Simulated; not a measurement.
# H on the Cl site in LiCl: how the atoms around it move

H on the Cl site in LiCl, a crystal with space group Fm3̄m: charge state +1, in a supercell of 54 atoms whose total spin moment was set to 1 μB. The atoms were relaxed with PBE.

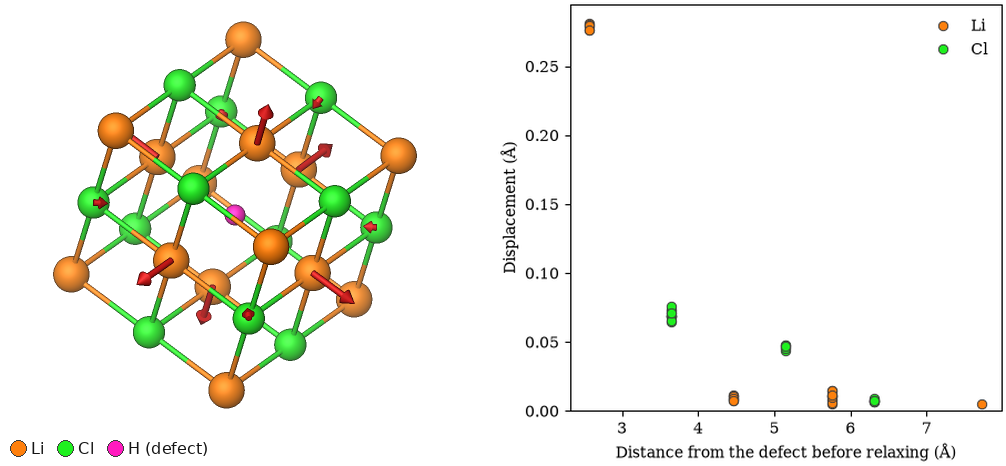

Left: the surroundings of the defect before relaxing, with arrows 5 times as long as the displacements. Right: how far each other atom moves.

The nearest neighbours of the H atom are six Li. Their distance from it grows from 2.57 to 2.85 Å on average. The largest displacement of another atom is 0.28 Å; beyond 5.5 Å, half the shortest distance between a defect and its periodic image, no atom moves by more than 0.02 Å.

Measured cost: 30 s on 4 threads of Arm Neoverse V2, shared host (relaxation of atoms, PBE, spin-polarised, Li27HCl26, 54 atoms, charge +1, k-mesh 1×1×1, cutoff 420 eV).
